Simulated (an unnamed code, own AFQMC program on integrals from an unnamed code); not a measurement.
# C4H11BS (singlet): AFQMC on the coupled-cluster ladder, def2-SVP

Aim: compute C4H11BS (singlet) with auxiliary-field quantum Monte Carlo on the same integrals as coupled cluster, and set the energies side by side.

Computed with the unnamed code, Gaussian basis, and an in-house AFQMC program on its integrals; all values are calculated. Level: def2-SVP, frozen cores.

The runs, in order: CCSD(T) on RHF; PBE (unrestricted); CCSD(T) on RHF; r2SCAN (unrestricted); MP2 on RHF; PBE0 (unrestricted); B3LYP (unrestricted); wB97M-V (unrestricted); B2PLYP (unrestricted); Phaseless AFQMC, CISD trial on RHF; UHF.

1 further run of the same task is left out (it didn't finish).

**1. The system**

The geometry is a PBE0/def2-SVP stationary point (not a proven minimum).

17 atoms, charge 0, spin multiplicity 1.

Atoms are counted from 1 here; the program's logs count them from 0.

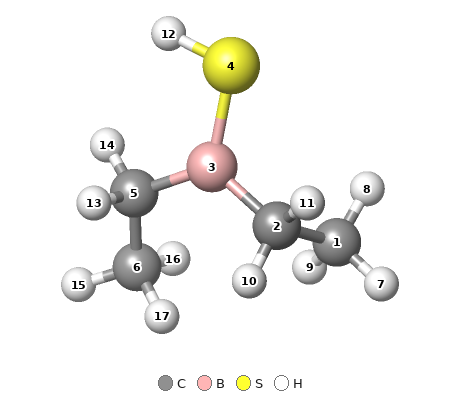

The structure; carbon grey, boron pink, sulfur yellow, hydrogen white; atoms are numbered from 1 in the order of the file.

**2. CCSD(T) on RHF**

in.yaml reads:

```yaml
crystal:
  periodic: [false, false, false]
  atoms:
    - {symbol: C, position_ang: [0.902615, -1.868096, -0.164030]}
    - {symbol: C, position_ang: [1.200302, -0.450992, -0.673853]}
    - {symbol: B, position_ang: [-0.127511, 0.383850, -0.886738]}
    - {symbol: S, position_ang: [-0.825698, 0.310812, -2.546826]}
    - {symbol: C, position_ang: [-0.793330, 1.261721, 0.244832]}
    - {symbol: C, position_ang: [-0.627934, 0.791843, 1.688091]}
    - {symbol: H, position_ang: [1.829695, -2.440679, -0.003281]}
    - {symbol: H, position_ang: [0.287735, -2.430425, -0.883928]}
    - {symbol: H, position_ang: [0.356689, -1.855443, 0.792085]}
    - {symbol: H, position_ang: [1.849111, 0.067879, 0.053821]}
    - {symbol: H, position_ang: [1.777476, -0.521527, -1.611264]}
    - {symbol: H, position_ang: [-1.945594, 1.040228, -2.342340]}
    - {symbol: H, position_ang: [-0.290961, 2.245489, 0.127458]}
    - {symbol: H, position_ang: [-1.855443, 1.466703, 0.027230]}
    - {symbol: H, position_ang: [-1.010879, 1.535001, 2.404741]}
    - {symbol: H, position_ang: [-1.173405, -0.146956, 1.872686]}
    - {symbol: H, position_ang: [0.428232, 0.610091, 1.941516]}
basis:
  gaussian: {orbitals: def2-SVP}
magnetization: {spin_polarized: false}
correlation: {method: ccsd_t, electrons: outside_noble_gas, hamiltonian_folder: ham}
```

Launch:

```bash
$ dft run in.yaml --threads 1 --pin off --events-out ev --progress --plain --max-ram 16896MiB --backend cuda --devices 0, --max-vram 18GiB
```

The program printed:

```text
Functional definition: HF
  name "HF"
  cite "Fock, Z. Phys. 61, 126 (1930) doi:10.1007/BF01340294"
  parent pbe
  exchange = exact_x
  correlation = 0
1465 factors; integrals over basis functions are off by at most 1.2e-3 eV
mean field evaluation 1: about -15775.4095 eV, gradient 3.5e1 eV
mean field evaluation 2: about -15775.5344 eV, gradient 3.5e1 eV
mean field evaluation 4: about -15779.3057 eV, gradient 3.9e0 eV
mean field evaluation 8: about -15779.3642 eV, gradient 1.8e-1 eV
mean field evaluation 16: about -15778.6994 eV, gradient 1.3e1 eV
mean field -15779.36441760 eV, -579.8809467094 hartree, gradient 7.5e-7 eV, S^2 0.000000; 0 other end points of the search recorded, 0 dependent functions left out
10 core orbitals not correlated: weight in the atoms' cores, before any rotation towards them, 1.000 or more for the frozen orbitals, at most 0.000 for the correlated occupied ones
reference -15779.36441760 eV, -579.8809467094 hartree; 18, 18 occupied and 115, 115 virtual orbitals, 1465 factors
second order -21.70367761 eV of doubles, -0.00000000 eV of singles
cycle   1  -23.23317249 eV  change    -1.5e0 eV  update   9.9e-2
cycle   2  -23.84584523 eV  change   -6.1e-1 eV  update   2.9e-2
cycle   3  -23.94139964 eV  change   -9.6e-2 eV  update   1.3e-2
cycle   4  -23.94048990 eV  change    9.1e-4 eV  update   4.3e-3
cycle   5  -23.94000385 eV  change    4.9e-4 eV  update   1.9e-3
cycle   6  -23.93951551 eV  change    4.9e-4 eV  update   6.0e-4
cycle   7  -23.93940132 eV  change    1.1e-4 eV  update   1.7e-4
cycle   8  -23.93940696 eV  change   -5.6e-6 eV  update   5.3e-5
cycle   9  -23.93939502 eV  change    1.2e-5 eV  update   1.5e-5
perturbative correction -0.73659898 eV, -0.0270695132 hartree
Total energy: -15804.04041160 eV, -580.7877727628 hartree
```

Wall time 3.5 s (1 × NVIDIA H100 80GB HBM3 with 1 thread of AMD EPYC 7R13 (Zen 3), shared host); peak host memory 0.82 GiB.

From the report: correlation -24.6760 eV; T1 0.011; largest double amplitude 0.04.

This run also writes the integrals to the folder ham.

**3. PBE (unrestricted)**

Changes to in.yaml since step 2:

```diff
@@ -22,3 +22,4 @@
   gaussian: {orbitals: def2-SVP}
-magnetization: {spin_polarized: false}
-correlation: {method: ccsd_t, electrons: outside_noble_gas, hamiltonian_folder: ham}
+magnetization: {spin_polarized: true, initial_magnetization: 0}
+hamiltonian: {xc: {name: PBE}}
+output: {orbitals: {seedname: orbitals}}
```

Launch:

```bash
$ dft run in.yaml --threads 1 --pin off --events-out ev --progress --plain --max-ram 5632MiB --backend cpu
```

The program printed:

```text
Functional definition: PBE
  name "PBE"
  cite "Perdew, Burke & Ernzerhof, Phys. Rev. Lett. 77, 3865 (1996) doi:10.1103/PhysRevLett.77.3865"
  parent pbe
  parameter kappa = 0.804
  parameter beta = 0.06672455060314922
  exchange = pbe_x(kappa = kappa, mu = beta*pi^2/3)
  correlation = pbe_c(beta = beta)
1629 factors; their error is unknown
mean field evaluation 1: about -15803.3656 eV, gradient 5.8e1 eV
mean field evaluation 2: about -15747.0409 eV, gradient 1.1e2 eV
mean field evaluation 4: about -15820.6374 eV, gradient 1.2e1 eV
mean field evaluation 8: about -15821.4317 eV, gradient 1.9e-1 eV
mean field evaluation 16: about -15821.3597 eV, gradient 4.2e-4 eV
mean field -15821.35965504 eV, -581.4242432198 hartree, gradient 4.1e-5 eV, S^2 0.000000; 0 other end points of the search recorded, 0 dependent functions left out
reference -15821.35969182 eV, -581.4242445715 hartree; 28, 28 occupied and 115, 115 virtual orbitals, 1629 factors
Total energy: -15821.35969182 eV, -581.4242445715 hartree
```

Run time: 7 s. Hardware: 1 thread of AMD EPYC 7R13 (Zen 3), shared host; peak memory 0.73 GiB.

From the report: ⟨S²⟩ of the determinant 0.000 (pure singlet: 0.00).

**4. CCSD(T) on RHF**

Changes to in.yaml since step 3:

```diff
@@ -21,5 +21,4 @@
 basis:
-  gaussian: {orbitals: def2-SVP}
-magnetization: {spin_polarized: true, initial_magnetization: 0}
-hamiltonian: {xc: {name: PBE}}
-output: {orbitals: {seedname: orbitals}}
+  gaussian: {orbitals: def2-TZVPP}
+magnetization: {spin_polarized: false}
+correlation: {method: ccsd_t, electrons: outside_noble_gas}
```

Launch:

```bash
$ dft run in.yaml --threads 1 --pin off --events-out ev --progress --plain --max-ram 16896MiB --backend cuda --devices 0, --max-vram 18GiB
```

The program printed, shortened:

```text
Functional definition: HF
  name "HF"
  cite "Fock, Z. Phys. 61, 126 (1930) doi:10.1007/BF01340294"
  parent pbe
[...]
2020 factors; integrals over basis functions are off by at most 1.3e-3 eV
[...]
mean field -15788.36936924 eV, -580.2118725784 hartree, gradient 1.8e-6 eV, S^2 0.000000; 0 other end points of the search recorded, 0 dependent functions left out
10 core orbitals not correlated: weight in the atoms' cores, before any rotation towards them, 1.000 or more for the frozen orbitals, at most 0.000 for the correlated occupied ones
reference -15788.36936924 eV, -580.2118725784 hartree; 18, 18 occupied and 323, 323 virtual orbitals, 2020 factors
second order -26.87031232 eV of doubles, -0.00000000 eV of singles
cycle   1  -28.07600939 eV  change    -1.2e0 eV  update   1.1e-1
[...]
cycle   9  -28.84456974 eV  change   -1.2e-5 eV  update   2.3e-5
perturbative correction -1.19911590 eV, -0.0440666965 hartree
Total energy: -15818.41305487 eV, -581.3159576611 hartree
```

Wall time 9.5 s (1 × NVIDIA H100 80GB HBM3 with 1 thread of AMD EPYC 7R13 (Zen 3), shared host); peak host memory 0.88 GiB.

From the report: correlation -30.0437 eV; T1 0.011; largest double amplitude 0.02.

**5. r2SCAN (unrestricted)**

Changes to in.yaml since step 4:

```diff
@@ -21,4 +21,4 @@
 basis:
-  gaussian: {orbitals: def2-TZVPP}
-magnetization: {spin_polarized: false}
-correlation: {method: ccsd_t, electrons: outside_noble_gas}
+  gaussian: {orbitals: def2-SVP}
+magnetization: {spin_polarized: true, initial_magnetization: 0}
+hamiltonian: {xc: {name: r2SCAN}}
```

Launch:

```bash
$ dft run in.yaml --threads 1 --pin off --events-out ev --progress --plain --max-ram 5632MiB --backend cpu
```

The program printed:

```text
Functional definition: r2SCAN
  name "r2SCAN"
  cite "Furness, Kaplan, Ning, Perdew & Sun, J. Phys. Chem. Lett. 11, 8208 (2020) doi:10.1021/acs.jpclett.0c02405"
  cite "Furness, Kaplan, Ning, Perdew & Sun, J. Phys. Chem. Lett. 11, 9248 (2020) doi:10.1021/acs.jpclett.0c03077"
  parent r2scan
  parameter k0 = 0.174
  parameter k1 = 0.065
  parameter a1 = 4.9479
  exchange = r2scan_x(k0 = k0, k1 = k1, a1 = a1)
  correlation = r2scan_c
1629 factors; their error is unknown
mean field evaluation 1: about -15815.3216 eV, gradient 5.2e1 eV
mean field evaluation 2: about -15794.6557 eV, gradient 7.9e1 eV
mean field evaluation 4: about -15829.4964 eV, gradient 5.2e0 eV
mean field evaluation 8: about -15829.6606 eV, gradient 7.1e-2 eV
mean field evaluation 16: about -15829.5871 eV, gradient 1.6e-4 eV
mean field -15829.58708021 eV, -581.7265955182 hartree, gradient 3.1e-5 eV, S^2 0.000000; 0 other end points of the search recorded, 0 dependent functions left out
reference -15829.58709293 eV, -581.7265959857 hartree; 28, 28 occupied and 115, 115 virtual orbitals, 1629 factors
Total energy: -15829.58709293 eV, -581.7265959857 hartree
```

Wall time 13 s (1 thread of AMD EPYC 7R13 (Zen 3), shared host); peak memory 0.73 GiB.

From the report: ⟨S²⟩ of the determinant 0.000 (pure singlet: 0.00).

**6. MP2 on RHF**

Changes to in.yaml since step 5:

```diff
@@ -21,4 +21,4 @@
 basis:
-  gaussian: {orbitals: def2-SVP}
-magnetization: {spin_polarized: true, initial_magnetization: 0}
-hamiltonian: {xc: {name: r2SCAN}}
+  gaussian: {orbitals: "def2-QZVPP.json"}
+magnetization: {spin_polarized: false}
+correlation: {method: mp2, electrons: outside_noble_gas}
```

Launch:

```bash
$ dft run in.yaml --threads 1 --pin off --events-out ev --progress --plain --max-ram 16896MiB --backend cuda --devices 0, --max-vram 18GiB
```

The program printed:

```text
Functional definition: HF
  name "HF"
  cite "Fock, Z. Phys. 61, 126 (1930) doi:10.1007/BF01340294"
  parent pbe
  exchange = exact_x
  correlation = 0
4040 factors; integrals over basis functions are off by at most 1.1e-3 eV
mean field evaluation 1: about -15782.9369 eV, gradient 4.5e1 eV
mean field evaluation 2: about -15783.1002 eV, gradient 4.5e1 eV
mean field evaluation 4: about -15788.8026 eV, gradient 4.8e0 eV
mean field evaluation 8: about -15788.9007 eV, gradient 3.2e-1 eV
mean field -15788.90132800 eV, -580.2314217022 hartree, gradient 4.7e-6 eV, S^2 0.000000; 0 other end points of the search recorded, 0 dependent functions left out
10 core orbitals not correlated: weight in the atoms' cores, before any rotation towards them, 1.000 or more for the frozen orbitals, at most 0.000 for the correlated occupied ones
reference -15788.90132800 eV, -580.2314217022 hartree; 18, 18 occupied and 657, 657 virtual orbitals, 4040 factors
second order -28.65377589 eV of doubles, -0.00000000 eV of singles
Total energy: -15817.55510388 eV, -581.2844285438 hartree
```

Run time: 6.5 s. Hardware: 1 × NVIDIA H100 80GB HBM3 with 1 thread of AMD EPYC 7R13 (Zen 3), shared host; peak host memory 1.3 GiB.

(Continued in part 2 of 2.)
